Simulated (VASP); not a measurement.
# Density of states of Mo

Mo (space group Im3̄m, No. 229); a = 3.126 Å. Calculated in VASP with the PBEsol functional (15 × 15 × 15 k-points). The cell was relaxed with PBEsol. Zero is the Fermi level.

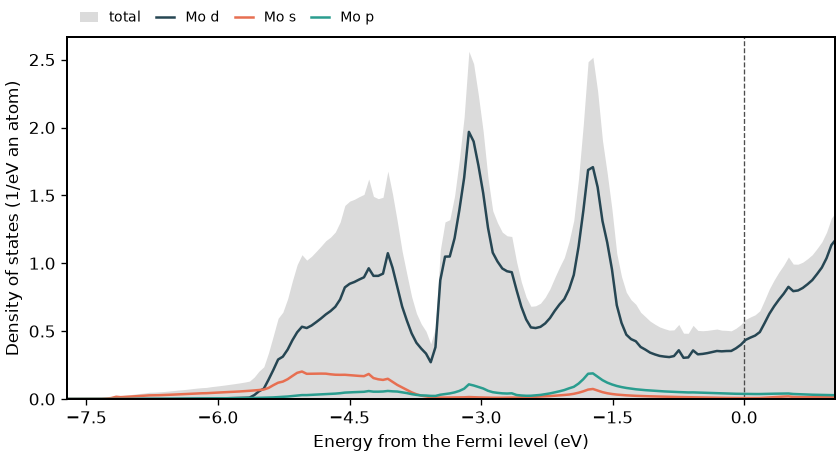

The density of states at the Fermi level is 0.58 per eV and atom; within 0.3 eV of it the states are mostly Mo d (about 75 %). From about −7.2 eV up to zero the filled states follow one another without a break and hold 6 electrons an atom; taken together they are mostly Mo d (about 65 %). The run's other 8 electrons an atom lie deeper. Shares are parts of the total, and like the curves by orbital they count only what lies inside spheres round the atoms. Spin–orbit coupling isn't included.

Cost of the run (VASP, SCF and DOS, PBEsol, Mo, 1 atom, k-mesh 15×15×15, cutoff 400 eV): 26 s of wall time on 2 MPI ranks of AMD EPYC 7R43 (Zen 3), shared host.
